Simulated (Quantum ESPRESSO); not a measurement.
# Electron bands of PbO

PbO, tetragonal, space group P4/nmm (No. 129), a = 3.960 Å and c = 5.070 Å. The bands below were calculated in Quantum ESPRESSO with the PBE functional and spin–orbit coupling (a plane-wave cutoff of 1034 eV). Dots are the computed points. Zero is the top of the valence band.

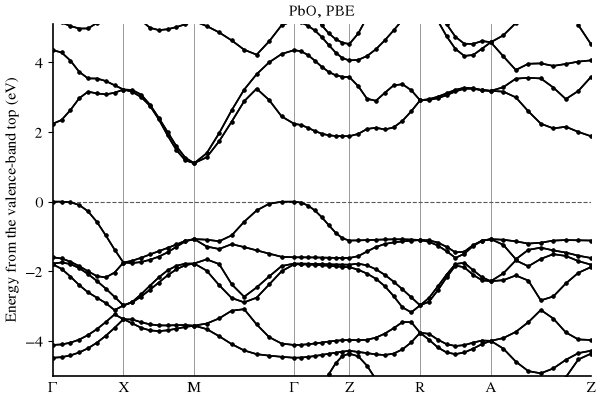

**Where on the path does the valence band peak?** At Γ.

**Where is the bottom of the conduction band?** At M.

**Is the gap on this path direct, and how large is it?** Indirect, 1.10 eV; the smallest vertical gap is 2.18 eV.

Gaps from PBE tend to fall short of measured ones, often by a third or more.

Wall times in the study that this comes from, which may hold more runs than are used here (Quantum ESPRESSO's pw.x, PBE, spin-orbit, PbO, 4 atoms, cutoff 76 Ry), all on 8 MPI ranks of Arm Neoverse V2, shared host:

| run | k-mesh | wall time |
| --- | --- | --- |
| SCF | 6×6×4 | 66 s |
| bands at fixed density | – | 36 s |

Each time is that of one step. Some steps read the files of earlier runs, which need not all be listed here.

[This study's Quantum ESPRESSO runs used version 7.5.]
